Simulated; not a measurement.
**AlAu (Pm-3m): the cell at rest**

Task: relax AlAu (Pm-3m) tightly.

Program: an electronic-structure code. Level of theory: DFT PBEsol, scalar-relativistic, plane waves, PAW; PAW set soft_1. Results are calculated unless marked as measured.

## Step 1: The structure

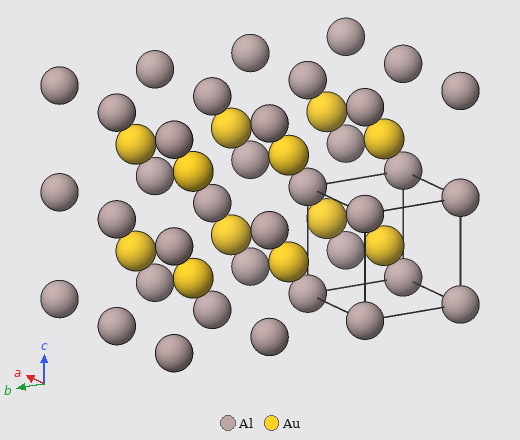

Start, viewed from a free direction; aluminium light grey, gold yellow. 2×3×2 cells are drawn. Some periodic images of atoms are drawn too.

## Step 2: Probe on a coarse mesh

A quick single point on a coarse mesh tells whether the cell has a gap and how far it is from rest, which sets the k mesh and smearing that follow.

input.yaml

```yaml
crystal:
  lattice:
    - [3.223942, 0.0, 0.0]
    - [0.0, 3.223942, 0.0]
    - [0.0, 0.0, 3.223942]
  atoms:
    - { symbol: Al, position: [0.0, 0.0, 0.0] }
    - { symbol: Au, position: [0.5, 0.5, 0.5] }
kpoints:
  mp_grid: { grid: [6, 6, 6] }
hamiltonian:
  xc: pbesol
  pseudopotentials: { kind: paw, paw: { folder: soft_1 }, xc_functional: pbe }
scf:
  occupations: { method: gaussian, width: 0.1 }
output:
  forces: true
  stress: true
  eigenvalues: true
```

Command:

```
$ dft run input.yaml --threads 4 --pin off --max-ram 10240MiB --backend cpu --events-out ev --progress --plain --runs-dir out
```

Numbers of over 12 decimals in the logs are rounded to 6 here.

The program printed:

```text
Engine: dft, x86_64-unknown-linux-gnu
Pseudopotentials: kind: paw
Pseudopotential: Al, paw, valence charge 3, recommended cutoff 420 eV (normal), soft_1/Al.paw
Pseudopotential: Au, paw, valence charge 19, recommended cutoff 420 eV (normal), soft_1/Au.paw
Functional definition: PBEsol
  exchange = pbesol_x
  correlation = pbesol_c
Crystal: 2 atoms, lattice volume = 33.509 Å³
[...]
--- Band table (eV; the first three rows and the last of 20) ---
  k-point 0: bands = [... 7 lower, 10.3601, 10.3601, 10.3601, 17.8657, 17.8657, 17.8657, 21.6779, 22.4079]
  k-point 1: bands = [... 7 lower, 10.1075, 10.1075, 10.3882, 15.4152, 18.5416, 18.5416, 21.9790, 22.2028]
  k-point 2: bands = [... 7 lower, 9.6685, 9.6685, 10.4450, 12.6817, 20.2510, 20.2510, 21.1672, 22.8985]
  k-point 19: bands = [... 7 lower, 11.2428, 11.2428, 14.6152, 15.9456, 15.9456, 15.9456, 17.1449, 18.6353]
[key lines of the parts left out:]
SCF converged after 6 iterations
Free energy (F): -13533.967504 eV
Fermi energy:    15.076036 eV
P = ⅓ Tr σ = -5.2941 GPa (-52.941 kbar)
```

The job ended after 0.27 s (4 threads of Intel Xeon 6975P-C (Granite Rapids), shared host; peak memory 0.32 GiB).

This step gave:

```yaml
pressure: -5.294 GPa
volume_per_atom: 16.75 Å³
gap_on_the_k_mesh: 0 eV
```

The coarse mesh shows no gap and a pressure of -5.3 GPa.

## Step 3: Relaxation

Harmonic phonons are second derivatives at a point where the forces vanish, and they are wanted at zero stress, so atoms and cell are relaxed first.

input.yaml, the sections that differ from step 2:

```yaml
kpoints:
  mp_grid: { grid: [14, 14, 14] }
output:
  forces: true
  stress: true
  eigenvalues: true
  write_density: true
  write_potential: true
  elf: true
  volumetric_format: npy
relax:
  adjacent_minimum: "off"
  f_tol: 0.005
  max_steps: 80
  cell: { stress_tol: 0.05 }
# crystal, hamiltonian, scf: as in step 2
```

The program printed:

```text
[...]
Crystal: 2 atoms, lattice volume = 33.509 Å³
Basis set: ecut = 420 eV, 691 PW (Γ), exchange–correlation on 48×48×48 points (8 copies of the dense FFT grid, shifted against one another)
Bands: 15, of which v1, the nominal top of the filled ones, is band 11 counted from 1 (10 counted from 0)
Symmetry: 48 space group operations
[...]
k-points: 120 of 2744
[...]
SCF iter   1: F=—  HF=-13535.250820 eV  |F-HF|=—  |Δ(HF+E_count)|=         —  Δρ=1.08e-1  dr2=5.29e0  ethr=3.10e-3  ⟨swp⟩=4.2  Hψ=8326  notcnv=0
[...]
SCF iter   7: F=-13533.936840 eV  HF=-13533.936840 eV  |F-HF|=1.06e-10  |Δ(HF+E_count)|=  1.82e-10  Δρ=5.01e-7  dr2=1.22e-10  ethr=1.58e-11  ⟨swp⟩=4.0  Hψ=8808  notcnv=0
SCF 1 converged in 7 iterations: F = -13533.936840 eV  dr2 = 1.22e-10
[...]
relax step   1: F+E_penalty+E_count = -13533.93683987 eV  Δ(F+E_penalty+E_count) = +0.000e0 eV  max|allowed force component| = 1.169e-28 eV/Å  Δτ_max = 0.0000 Å  P = -4.941 GPa  Ω = 33.509 Å³  (7 SCF iters, dr2 threshold 1.00e-7 eV, accepted)
Crystal: 2 atoms, lattice volume = 30.950 Å³
Basis set: ecut = 420 eV, 619 PW (Γ), exchange–correlation on 48×48×48 points (8 copies of the dense FFT grid, shifted against one another)
[...]
iter 1 solved again at ethr=2.16e-4 eV; its pass at ethr=3.10e-3 eV (dr2=4.75e-2 eV) is discarded
[...]
SCF iter   6: F=-13533.944129 eV  HF=-13533.944129 eV  |F-HF|=4.91e-11  |Δ(HF+E_count)|=   9.59e-9  Δρ=1.23e-6  dr2=3.01e-10  ethr=3.43e-10  ⟨swp⟩=5.4  Hψ=9446  notcnv=0
SCF 2 converged in 6 iterations: F = -13533.944129 eV  dr2 = 3.01e-10
relax step   2: F+E_penalty+E_count = -13533.94412897 eV  Δ(F+E_penalty+E_count) = -7.289e-3 eV  max|allowed force component| = 2.153e-30 eV/Å  Δτ_max = 0.0000 Å  P = +4.989 GPa  Ω = 30.950 Å³  energy of the carried Pulay correction = +6.067e-4 eV  (6 SCF iters, dr2 threshold 2.00e-7 eV, accepted)
Crystal: 2 atoms, lattice volume = 32.185 Å³
[...]
SCF iter   5: F=-13533.960292 eV  HF=-13533.960292 eV  |F-HF|=3.02e-9  |Δ(HF+E_count)|=   5.57e-7  Δρ=1.31e-5  dr2=1.22e-8  ethr=9.09e-10  ⟨swp⟩=8.6  Hψ=11871  notcnv=0
SCF 3 converged in 5 iterations: F = -13533.960292 eV  dr2 = 1.22e-8
relax step   3: F+E_penalty+E_count = -13533.96029239 eV  Δ(F+E_penalty+E_count) = -1.616e-2 eV  max|allowed force component| = 4.421e-30 eV/Å  Δτ_max = 0.0000 Å  P = -0.469 GPa  Ω = 32.185 Å³  energy of the carried Pulay correction = +3.080e-4 eV  (5 SCF iters, dr2 threshold 2.00e-7 eV, accepted)
[...]
relax step   4: F+E_penalty+E_count = -13533.96049761 eV  Δ(F+E_penalty+E_count) = -2.052e-4 eV  max|allowed force component| = 9.351e-30 eV/Å  Δτ_max = 0.0000 Å  P = -0.012 GPa  Ω = 32.067 Å³  energy of the carried Pulay correction = +3.360e-4 eV  (4 SCF iters, dr2 threshold 2.00e-7 eV, accepted)
[...]
SCF iter   5: F=-13533.960185 eV  HF=-13533.960185 eV  |F-HF|=1.27e-11  |Δ(HF+E_count)|=  7.15e-10  Δρ=4.34e-7  dr2=1.52e-11  ethr=1.00e-12  ⟨swp⟩=4.0  Hψ=8421  notcnv=0
SCF 5 converged in 5 iterations: F = -13533.960185 eV  dr2 = 1.52e-11
relax step   5: F+E_penalty+E_count = -13533.96018495 eV  Δ(F+E_penalty+E_count) = +3.127e-4 eV  max|allowed force component| = 4.059e-30 eV/Å  Δτ_max = 0.0000 Å  P = -0.016 GPa  Ω = 32.067 Å³  stress off target by 1.61e-2 GPa  SCF on the basis re-selected at this cell (its energy is not comparable with the rows above)  (5 SCF iters)
basis re-selected at this cell: Δ(F+E_penalty+E_count) = +3.127e-4 eV, ΔP = -0.004 GPa vs the last step (what re-selecting the basis moved, of the pressure what is left beyond the Pulay correction that the steps carried, after the strain that the cell walked since its last selection, with what the two solves' SCF thresholds leave and, on support functions, any second-order correction that the steps lacked; it is no m [...]
SCF converged after 5 iterations
Free energy (F): -13533.960185 eV
[...]
Internal energy: -13533.955492 eV  (E = F + TS)
E sigma→0 (E₀):  -13533.957839 eV
Entropy (-TS):   -0.004693 eV (-2.346 meV/atom)
Fermi energy:    16.000368 eV
[...]
--- Stress (GPa, compression-positive) ---
       -0.016067       0.000000       0.000000
        0.000000      -0.016067       0.000000
        0.000000       0.000000      -0.016067
  P = ⅓ Tr σ = -0.0161 GPa (-0.161 kbar)
--- Band table (eV; the first three rows and the last of 120) ---
  k-point 0: bands = [... 7 lower, 11.0953, 11.0953, 11.0953, 18.7822, 18.7822, 18.7822, 23.0742, 23.4007]
  k-point 1: bands = [... 7 lower, 11.0385, 11.0385, 11.1013, 18.1107, 18.9184, 18.9184, 23.2393, 23.3014]
  k-point 2: bands = [... 7 lower, 10.8862, 10.8862, 11.1183, 16.7863, 19.3091, 19.3091, 23.0287, 23.3770]
  k-point 119: bands = [... 7 lower, 12.0483, 12.0483, 15.6342, 16.7237, 16.7237, 16.7237, 18.2486, 19.7069]
--- Relaxed structure (4 steps of the walk, 4 accepted, 1 SCFs on fresh bases) ---
  F+E_penalty+E_count = -13533.96018495 eV   max|allowed force component| = 4.059e-30 eV/Å   (the final SCF, on the basis selected at the relaxed cell)
  cell:  # Å, volume = 32.0671 Å³
    - [3.177019, 0, 0]
    - [0, 3.177019, 0]
    - [0, 0, 3.177019]
  atoms:
    - { symbol: Al, position: [0, 0, 0] }
    - { symbol: Au, position: [0.5, 0.5, 0.5] }
```

Run time: 3 s. Hardware: 4 threads; peak memory 0.43 GiB; 10 s of CPU time.

Step by step:

```csv
step,energy less that of the first step (eV),largest force component (eV/Å),pressure (GPa),volume (Å³)
1,0.0000,0.0000,-4.94,33.51
2,-0.0073,0.0000,4.99,30.95
3,-0.0235,0.0000,-0.47,32.18
4,-0.0237,0.0000,-0.01,32.07
5*,-0.0233,0.0000,-0.02,32.07
```

Relaxation steps marked * repeat the geometry before them on a plane-wave basis chosen anew for their cell, so energy and pressure can jump there.

The run keeps the 48 symmetry operations that it works with, so distortions that break them were not tested.

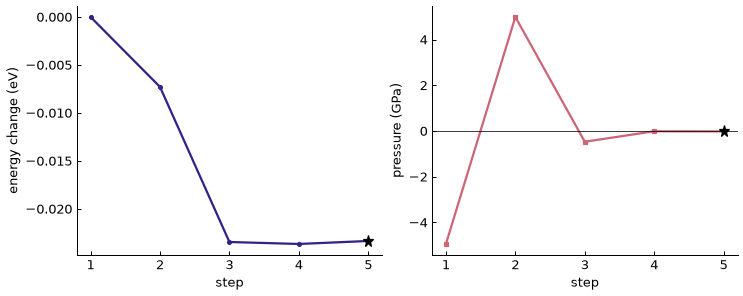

Energy and pressure along the relaxation. Stars mark steps on a basis chosen anew.

```csv
"conventional cell, symmetrised",before,after,change
a (Å),3.224,3.177,-1.5 %
b (Å),3.224,3.177,-1.5 %
c (Å),3.224,3.177,-1.5 %
volume (Å³/atom),16.75,16.03,-4.3 %
```

The relaxed structure:

```xyz
2
Lattice="3.1770 0.0000 0.0000 0.0000 3.1770 0.0000 0.0000 0.0000 3.1770" Properties=species:S:1:pos:R:3 pbc="T T T"
Al    0.0000    0.0000    0.0000
Au    1.5885    1.5885    1.5885
```

Numbers from this step:

```yaml
pressure: -0.01607 GPa
volume_per_atom: 16.03 Å³
```

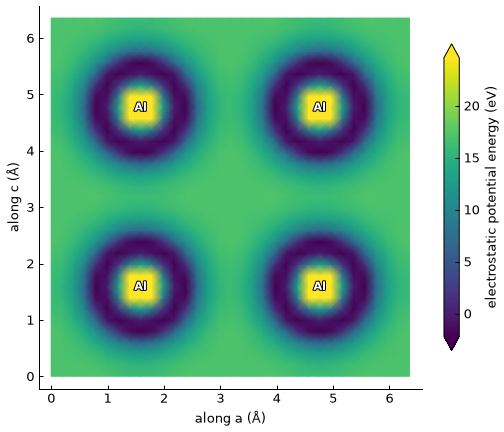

Electrostatic potential energy in the ac plane at fractional y = 0.000, with atoms of Al within 0.2 Å of it. With pseudopotentials it is smooth inside the atoms' cores, unlike the true potential. The map starts off the cell's origin, so that atoms lie inside it.

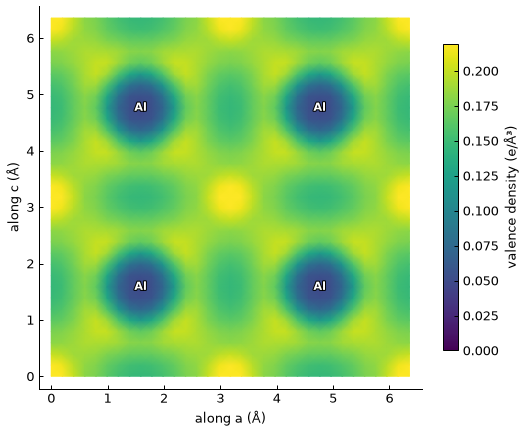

Valence density in the ac plane at fractional y = 0.000, with atoms of Al within 0.2 Å of it. It is the smooth field of the valence electrons, not physical close to the nuclei. The map starts off the cell's origin, so that atoms lie inside it.

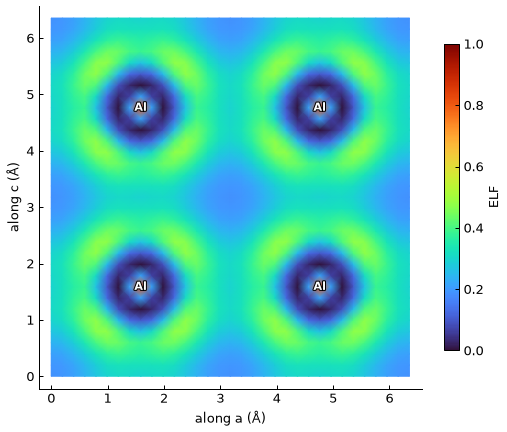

ELF in the ac plane at fractional y = 0.000, with atoms of Al within 0.2 Å of it. It is the smooth field of the valence electrons, not physical close to the nuclei. The map starts off the cell's origin, so that atoms lie inside it.

In this step the volume went from 16.75 to 16.03 Å³/atom.

## Step 4: Tight relaxation

Phonons need a cell at rest on their own settings, so the relaxation is repeated with tight tolerances on forces and stress, using the mesh and the filling of the phonon run that follows.

input.yaml

```yaml
crystal:
  lattice:
    - [3.1770188961, 0.0, 0.0]
    - [0.0, 3.1770188961, 0.0]
    - [0.0, 0.0, 3.1770188961]
  atoms:
    - { symbol: Al, position: [0.0, 0.0, 0.0] }
    - { symbol: Au, position: [0.5, 0.5, 0.5] }
kpoints:
  mp_grid: { grid: [16, 16, 16] }
hamiltonian:
  xc: pbesol
  pseudopotentials: { kind: paw, paw: { folder: soft_1 }, xc_functional: pbe }
scf:
  occupations: { method: methfessel_paxton, width: 0.2 }
output:
  forces: true
  stress: true
  eigenvalues: true
relax:
  adjacent_minimum: "off"
  f_tol: 0.001
  max_steps: 60
  cell: { stress_tol: 0.01 }
```

The program printed:

```text
[...]
Crystal: 2 atoms, lattice volume = 32.067 Å³
Basis set: ecut = 420 eV, 619 PW (Γ), exchange–correlation on 48×48×48 points (8 copies of the dense FFT grid, shifted against one another)
Bands: 15, of which v1, the nominal top of the filled ones, is band 11 counted from 1 (10 counted from 0)
[... 1 set-up line as in the run before ...]
[...]
k-points: 165 of 4096
[...]
k-point 164: bands = [... 7 lower, 12.0463, 12.0463, 15.6239, 16.7183, 16.7183, 16.7183, 18.2421, 19.6988]
--- Relaxed structure (3 steps of the walk, 3 accepted, 1 SCFs on fresh bases) ---
[...]
cell:  # Å, volume = 32.0780 Å³
    - [3.177380, 0, 0.0]
    - [0, 3.177380, 0]
    - [0.0, 0, 3.177380]
  atoms:
    - { symbol: Al, position: [0, 0, 0] }
    - { symbol: Au, position: [0.500000, 0.500000, 0.500000] }
[key lines of the parts left out:]
SCF converged after 5 iterations
Free energy (F): -13533.959062 eV
Fermi energy:    15.997068 eV
P = ⅓ Tr σ = 0.0000 GPa (0.000 kbar)
```

It took 2.8 s on 4 threads; peak memory 0.44 GiB.

Little changed from the start: no atom moved by 0.005 Å and no cell edge by 0.1 %.

Numbers from this step:

```
pressure        : 3.75e-5 GPa
volume per atom : 16.04 Å³
```

The forces vanish by symmetry and the pressure is 0.000 GPa, within the tolerances set. The cell now holds 16.04 Å³/atom.

## Step 5: Summary of results

```json
{"space group after relaxation (within 0.01 Å)": "Pm-3m", "lattice constant a": "3.177 Å", "lattice constant b": "3.177 Å", "lattice constant c": "3.177 Å", "volume per atom": "16.0 Å³"}
```

In words: The forces vanish by symmetry and the pressure is 0.000 GPa, within the tolerances set. The cell now holds 16.04 Å³/atom. The relaxation keeps the symmetry of its start, so it says nothing on stability against lower symmetry. Spin-orbit coupling is left out, which can matter for the heavy elements here. The PAW files were made for PBE and serve the other functionals too.

[Logs are printed without paths, hosts, clocks, repeated set-up lines and the standing remarks that a program may print on its own settings, such as how far it seeks lower states.]

[Hosts, paths, dates, database ids (printed as entryN), source tags and the programs' standing remarks are cut or masked in the printed files.]
